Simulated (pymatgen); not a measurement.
# SrBr₂ with part of its Br replaced by I

SrBr₂, orthorhombic, space group Pnma (No. 62), a = 11.420 Å, b = 4.300 Å and c = 9.200 Å. Kinematic patterns for Cu Kα₁ radiation (1.5406 Å), with 5 %, 30 % and 40 % of the Br atoms replaced at random by I. Each pattern is scaled to its strongest line.

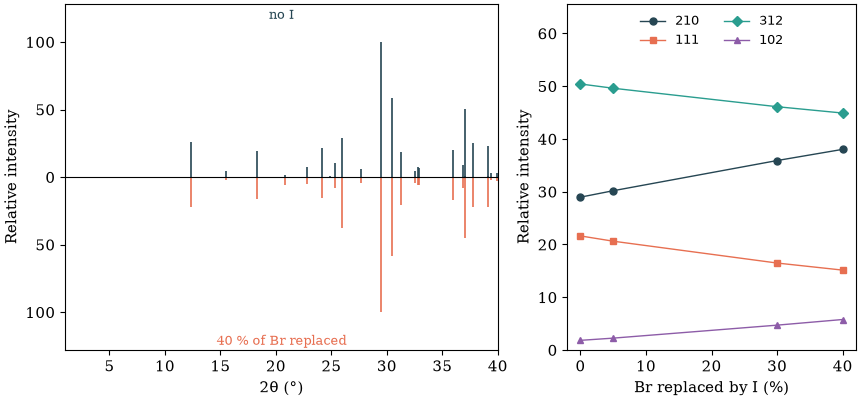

(210) at 25.92° changes most, from 29 % of the strongest line to 38 %. I has 53 electrons, Br 35, so the site scatters X-rays more strongly, and lines in which it adds to or cancels the other atoms grow or fade. The cell was kept fixed, so the lines stay where they are; in a real solid solution the lattice constants would change too and shift them.

Unless a measurement is named, the values are calculated.

Wall times of the underlying runs (pymatgen, X-ray powder pattern, SrBr2): 4 runs, 1.4 to 1.5 s each, on 1 thread of Arm Neoverse V1, shared host.
